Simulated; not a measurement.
# BP+ (quartet): one geometry, many settings at distance B1–P2 = 5.050 Å

Aim: run BP+ (quartet) at one geometry under a spread of methods and options, and see what each costs and gives.

The runs use an electronic-structure code, Gaussian basis; the settings change from run to run.

15 further runs of the same task are left out: 9 that didn't finish, 6 set aside as unsound or not needed. Runs told in other sessions of the task aren't counted.

**1. The system**

The geometry derives from a PBE0/def2-TZVP stationary point (not a proven minimum). One bond is set to the value named and the two fragments are kept rigid.

2 atoms, charge 1, spin multiplicity 4.

Atoms are counted from 1 here; the program's logs count them from 0.

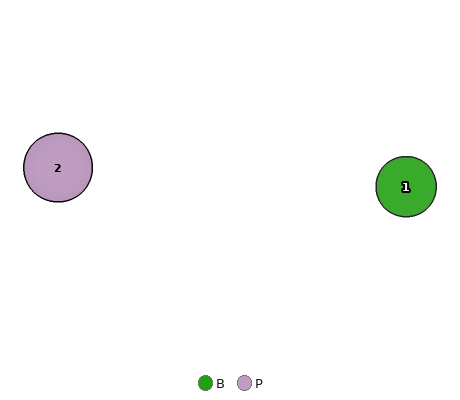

The geometry (boron green, phosphorus pink); atoms are numbered from 1 in the order of the file.

**2. BCCD on UHF/def2-mTZVP**

Input file in.yaml:

```yaml
crystal:
  periodic: [false, false, false]
  atoms:
    - {symbol: B, position_ang: [0.000000, 0.000000, 0.000000]}
    - {symbol: P, position_ang: [0.000000, 0.000000, 5.050000]}
basis:
  gaussian: {orbitals: def2-mTZVP}
total_charge: 1
magnetization: {spin_polarized: true, initial_magnetization: 3}
correlation: {method: bccd, electrons: outside_noble_gas, diis_vectors: 1}
output: {forces: true}
```

The run is started by

```bash
$ dft run in.yaml --threads 1 --pin off --events-out ev --progress --plain --max-ram 2393MiB
```

The program printed, shortened:

```text
Functional definition: HF
  name "HF"
  cite "Fock, Z. Phys. 61, 126 (1930) doi:10.1007/BF01340294"
  parent pbe
[...]
346 factors; integrals over basis functions are off by at most 7.3e-4 eV
[...]
mean field -9930.73135036 eV, -364.9476458344 hartree, gradient 1.7e-6 eV, S^2 3.750256; 8 other end points of the search recorded, 0 dependent functions left out
determinant -9930.73135036 eV, -364.9476458344 hartree, with singles and doubles -9934.46781611 eV, -365.0849584181 hartree
determinant -9928.85250059 eV, -364.8785993789 hartree, with singles and doubles -9932.25912117 eV, -365.0037903759 hartree
determinant -9928.74414505 eV, -364.8746173861 hartree, with singles and doubles -9932.13914369 eV, -364.9993812850 hartree
determinant -9928.74338446 eV, -364.8745894350 hartree, with singles and doubles -9932.14795459 eV, -364.9997050795 hartree
determinant -9928.74240123 eV, -364.8745533018 hartree, with singles and doubles -9932.14742605 eV, -364.9996856562 hartree
6 core orbitals not correlated: weight in the atoms' cores, before any rotation towards them, 1.000 or more for the frozen orbitals, at most 0.000 for the correlated occupied ones
reference -9930.73135036 eV, -364.9476458344 hartree; 5, 2 occupied and 30, 33 virtual orbitals, 346 factors
second order -2.51489430 eV of doubles, -0.00000000 eV of singles
cycle   1  -3.63208915 eV  change   -5.2e-2 eV  update   2.1e-2
[...]
cycle  34  -3.63812376 eV  change    8.1e-9 eV  update   1.5e-7
[...]
Total energy: -9934.36947413 eV, -365.0813444166 hartree
Atom 0 at     0.000000     0.000000     0.000000 Å, force     0.000000    -0.000000     0.042237 eV/Å
Atom 1 at     0.000000     0.000000     5.050000 Å, force    -0.000000     0.000000    -0.042237 eV/Å
Dipole moment:     0.000000    -0.000000    -3.684158 e Å
```

Run time: 3.3 s. Hardware: 1 thread of Intel Xeon at 2.80GHz, shared host.

From the report: ⟨S²⟩ of the determinant 3.750 (pure quartet: 3.75); correlation -3.6381 eV; largest double amplitude 0.15.

**3. CCSDT on ROHF/STO-3G**

Input file in.yaml:

```yaml
crystal:
  periodic: [false, false, false]
  atoms:
    - {symbol: B, position_ang: [0.000000, 0.000000, 0.000000]}
    - {symbol: P, position_ang: [0.000000, 0.000000, 5.050000]}
basis:
  gaussian: {orbitals: STO-3G}
total_charge: 1
magnetization: {spin_polarized: false, initial_magnetization: 3}
correlation: {method: ccsdt, electrons: outside_noble_gas, diis_vectors: 4}
```

Launched as before.

The program printed, shortened:

```text
Functional definition: HF
  name "HF"
  cite "Fock, Z. Phys. 61, 126 (1930) doi:10.1007/BF01340294"
  parent pbe
[...]
193 factors; integrals over basis functions are off by at most 2.0e-8 eV
[...]
mean field -9818.34865901 eV, -360.8176581030 hartree, gradient 6.1e-6 eV, S^2 3.750000; 9 other end points of the search recorded, 0 dependent functions left out
[...]
determinant -9818.34865901 eV, -360.8176581030 hartree, with singles and doubles -9819.99696219 eV, -360.8782321274 hartree
determinant -9817.20537050 eV, -360.7756430252 hartree, with singles and doubles -9818.66208564 eV, -360.8291763190 hartree
determinant -9817.19743289 eV, -360.7753513231 hartree, with singles and doubles -9818.67485914 eV, -360.8296457367 hartree
determinant -9817.14026277 eV, -360.7732503602 hartree, with singles and doubles -9818.60273373 eV, -360.8269951765 hartree
determinant -9817.13914932 eV, -360.7732094417 hartree, with singles and doubles -9818.61459923 eV, -360.8274312257 hartree
determinant -9817.13847308 eV, -360.7731845902 hartree, with singles and doubles -9818.61414741 eV, -360.8274146215 hartree
6 core orbitals not correlated: weight in the atoms' cores, before any rotation towards them, 1.000 or more for the frozen orbitals, at most 0.000 for the correlated occupied ones
reference -9818.34865901 eV, -360.8176581030 hartree; 5, 2 occupied and 3, 6 virtual orbitals, 193 factors
second order -0.80051069 eV of doubles, -0.00000141 eV of singles
cycle   1  -1.23426003 eV  change   -4.3e-1 eV  update   8.2e-2
[...]
cycle  39  -1.65926937 eV  change   1.7e-13 eV  update   6.2e-7
Total energy: -9820.00792838 eV, -360.8786351276 hartree
```

It took 0.75 s on 1 thread of Intel Xeon at 2.80GHz, shared host.

From the report: correlation -1.6593 eV; T1 0.001; largest double amplitude 0.18.

**4. CCSDT on UHF/cc-pVDZ**

Input file in.yaml:

```yaml
crystal:
  periodic: [false, false, false]
  atoms:
    - {symbol: B, position_ang: [0.000000, 0.000000, 0.000000]}
    - {symbol: P, position_ang: [0.000000, 0.000000, 5.050000]}
basis:
  gaussian: {orbitals: cc-pVDZ}
total_charge: 1
magnetization: {spin_polarized: true, initial_magnetization: 3}
correlation: {method: ccsdt, electrons: valence}
scf: {lower_state_search: off}
```

Launched as before.

The program printed, shortened:

```text
Functional definition: HF
  name "HF"
  cite "Fock, Z. Phys. 61, 126 (1930) doi:10.1007/BF01340294"
  parent pbe
[...]
535 factors; integrals over basis functions are off by at most 6.6e-8 eV
[...]
mean field -9930.65395386 eV, -364.9448015655 hartree, gradient 7.7e-6 eV, S^2 3.750153; 0 other end points of the search recorded, 0 dependent functions left out
6 core orbitals not correlated: weight in the atoms' cores, before any rotation towards them, 1.000 or more for the frozen orbitals, at most 0.000 for the correlated occupied ones
reference -9930.65395386 eV, -364.9448015655 hartree; 5, 2 occupied and 21, 24 virtual orbitals, 535 factors
second order -2.61435118 eV of doubles, -0.00000000 eV of singles
cycle   1  -3.34905361 eV  change   -7.3e-1 eV  update   8.5e-2
[...]
cycle  29  -3.84115544 eV  change    5.3e-8 eV  update   1.8e-7
Total energy: -9934.49510930 eV, -365.0859614243 hartree
Checks for a lower state left out: stability, starts, cluster_reference, orbital_swaps, neighbouring_geometries, increment
```

Wall time 2 s (1 thread of Intel Xeon at 2.80GHz, shared host).

From the report: ⟨S²⟩ of the determinant 3.750 (pure quartet: 3.75); correlation -3.8412 eV; T1 0.008; largest double amplitude 0.15.

**5. MP2 on UHF/aug-cc-pVDZ**

Input file in.yaml:

```yaml
crystal:
  periodic: [false, false, false]
  atoms:
    - {symbol: B, position_ang: [0.000000, 0.000000, 0.000000]}
    - {symbol: P, position_ang: [0.000000, 0.000000, 5.050000]}
basis:
  gaussian: {orbitals: aug-cc-pVDZ, fitting: {mean_field: def2-universal-jkfit}}
total_charge: 1
magnetization: {spin_polarized: true, initial_magnetization: 3}
correlation: {method: mp2, electrons: valence}
```

Same command.

The program printed:

```text
Functional definition: HF
  name "HF"
  cite "Fock, Z. Phys. 61, 126 (1930) doi:10.1007/BF01340294"
  parent pbe
  exchange = exact_x
  correlation = 0
203 factors; integrals over basis functions are off by at most 2.0e-1 eV
mean field evaluation 1: about -9930.2811 eV, gradient 6.7e0 eV
mean field evaluation 2: about -9930.6879 eV, gradient 1.4e0 eV
mean field evaluation 4: about -9930.7098 eV, gradient 9.0e-2 eV
mean field evaluation 8: about -9930.5002 eV, gradient 1.5e0 eV
mean field evaluation 16: about -9930.7086 eV, gradient 7.1e-2 eV
mean field -9930.70998679 eV, -364.9468607377 hartree, gradient 1.7e-6 eV, S^2 3.750579; 4 other end points of the search recorded, 0 dependent functions left out
6 core orbitals not correlated: weight in the atoms' cores, before any rotation towards them, 1.000 or more for the frozen orbitals, at most 0.000 for the correlated occupied ones
reference -9930.70998679 eV, -364.9468607377 hartree; 5, 2 occupied and 39, 42 virtual orbitals, 203 factors
second order -2.71542325 eV of doubles, -0.00000000 eV of singles
Total energy: -9933.42541005 eV, -365.0466507017 hartree
```

Run time: 0.39 s. Hardware: 1 thread of Intel Xeon at 2.80GHz, shared host.

From the report: ⟨S²⟩ of the determinant 3.751 (pure quartet: 3.75).

**6. BCCD(T) on ROHF/cc-pVDZ**

Input file in.yaml:

```yaml
crystal:
  periodic: [false, false, false]
  atoms:
    - {symbol: B, position_ang: [0.000000, 0.000000, 0.000000]}
    - {symbol: P, position_ang: [0.000000, 0.000000, 5.050000]}
basis:
  gaussian: {orbitals: cc-pVDZ}
total_charge: 1
magnetization: {spin_polarized: false, initial_magnetization: 3}
correlation: {method: bccd_t, electrons: outside_noble_gas}
scf: {lower_state_search: off}
output: {forces: true}
```

The command is unchanged.

The program printed, shortened:

```text
Functional definition: HF
  name "HF"
  cite "Fock, Z. Phys. 61, 126 (1930) doi:10.1007/BF01340294"
  parent pbe
[...]
325 factors; integrals over basis functions are off by at most 4.3e-4 eV
[...]
mean field -9930.65289705 eV, -364.9447627282 hartree, gradient 8.8e-6 eV, S^2 3.750000; 0 other end points of the search recorded, 0 dependent functions left out
6 core orbitals not correlated: weight in the atoms' cores, before any rotation towards them, 1.000 or more for the frozen orbitals, at most 0.000 for the correlated occupied ones
reference -9930.65289705 eV, -364.9447627282 hartree; 5, 2 occupied and 21, 24 virtual orbitals, 325 factors
second order -2.61377957 eV of doubles, -0.00048781 eV of singles
cycle   1  -3.35221361 eV  change   -7.4e-1 eV  update   8.4e-2
[...]
cycle  14  -3.80561442 eV  change   -3.1e-6 eV  update   1.0e-6
perturbative correction -0.02864422 eV, -0.0010526557 hartree
[...]
Total energy: -9934.48715569 eV, -365.0856691343 hartree
Atom 0 at     0.000000     0.000000     0.000000 Å, force    -0.000000     0.000000     0.046035 eV/Å
Atom 1 at     0.000000     0.000000     5.050000 Å, force    -0.000000     0.000000    -0.046035 eV/Å
Dipole moment:    -0.000000     0.000000    -3.686272 e Å
Checks for a lower state left out: starts, cluster_reference, orbital_swaps, neighbouring_geometries, increment
```

Run time: 1.3 s. Hardware: 1 thread of Intel Xeon at 2.80GHz, shared host.

From the report: correlation -3.8343 eV; largest double amplitude 0.15.

**7. CCSD on ROHF/def2-mTZVP**

Input file in.yaml:

```yaml
crystal:
  periodic: [false, false, false]
  atoms:
    - {symbol: B, position_ang: [0.000000, 0.000000, 0.000000]}
    - {symbol: P, position_ang: [0.000000, 0.000000, 5.050000]}
basis:
  gaussian: {orbitals: def2-mTZVP}
total_charge: 1
magnetization: {spin_polarized: false, initial_magnetization: 3}
correlation: {method: ccsd, electrons: valence, diis_vectors: 1}
```

Same command.

The program printed, shortened:

```text
Functional definition: HF
  name "HF"
  cite "Fock, Z. Phys. 61, 126 (1930) doi:10.1007/BF01340294"
  parent pbe
[...]
346 factors; integrals over basis functions are off by at most 7.3e-4 eV
[...]
mean field -9930.72763000 eV, -364.9475091137 hartree, gradient 1.7e-6 eV, S^2 3.750000; 5 other end points of the search recorded, 0 dependent functions left out
[...]
determinant -9930.72763000 eV, -364.9475091137 hartree, with singles and doubles -9934.46575283 eV, -365.0848825938 hartree
determinant -9928.68867848 eV, -364.8725790271 hartree, with singles and doubles -9932.25493695 eV, -365.0036366088 hartree
determinant -9928.67708203 eV, -364.8721528655 hartree, with singles and doubles -9932.25117151 eV, -365.0034982314 hartree
determinant -9928.57431763 eV, -364.8683763436 hartree, with singles and doubles -9932.14012180 eV, -364.9994172299 hartree
determinant -9928.57184996 eV, -364.8682856582 hartree, with singles and doubles -9932.14475299 eV, -364.9995874227 hartree
6 core orbitals not correlated: weight in the atoms' cores, before any rotation towards them, 1.000 or more for the frozen orbitals, at most 0.000 for the correlated occupied ones
reference -9930.72763000 eV, -364.9475091137 hartree; 5, 2 occupied and 30, 33 virtual orbitals, 346 factors
second order -2.51517038 eV of doubles, -0.00174431 eV of singles
cycle   1  -3.63418352 eV  change   -5.2e-2 eV  update   2.1e-2
[...]
cycle  20  -3.64184416 eV  change   -2.6e-7 eV  update   6.8e-6
Total energy: -9934.36947417 eV, -365.0813444181 hartree
```

Run time: 1.2 s. Hardware: 1 thread of Intel Xeon at 2.80GHz, shared host.

From the report: correlation -3.6418 eV; T1 0.009; largest double amplitude 0.15.

**8. All runs side by side**

Where basis and cores are those of an earlier FCI/cc-pVDZ run (-9934.4975 eV), and the records show the same count of frozen orbitals and kind of state, the miss against it is given; a blank cell means that this couldn't be shown.

| level | correlated | functions | energy (eV) | from FCI (meV) | time |
| --- | --- | --- | --- | --- | --- |
| BCCD on UHF/def2-mTZVP | outside noble gas | 41 | -9934.3695 |  | 3.3 s |
| CCSDT on ROHF/STO-3G | outside noble gas | 14 | -9820.0079 |  | 0.75 s |
| CCSDT on UHF/cc-pVDZ | valence | 32 | -9934.4951 | 2.4 | 2 s |
| MP2 on UHF/aug-cc-pVDZ | valence | 50 | -9933.4254 |  | 0.39 s |
| BCCD(T) on ROHF/cc-pVDZ | outside noble gas | 32 | -9934.4872 | 10.3 | 1.3 s |
| CCSD on ROHF/def2-mTZVP | valence | 41 | -9934.3695 |  | 1.2 s |

**9. Results**

| quantity | value |
| --- | --- |
| runs | 6 |
| quickest | MP2 on UHF/aug-cc-pVDZ, 0.39 s |
| slowest | BCCD on UHF/def2-mTZVP, 3.3 s |

What this shows: Total energies in different bases, with other cores or another treatment of relativity can't be set against each other. BCCD on UHF/def2-mTZVP took 9 times as long as MP2 on UHF/aug-cc-pVDZ; the jobs differ in more than the method. Among the correlated runs with a miss given, it spans +2 to +10 meV.
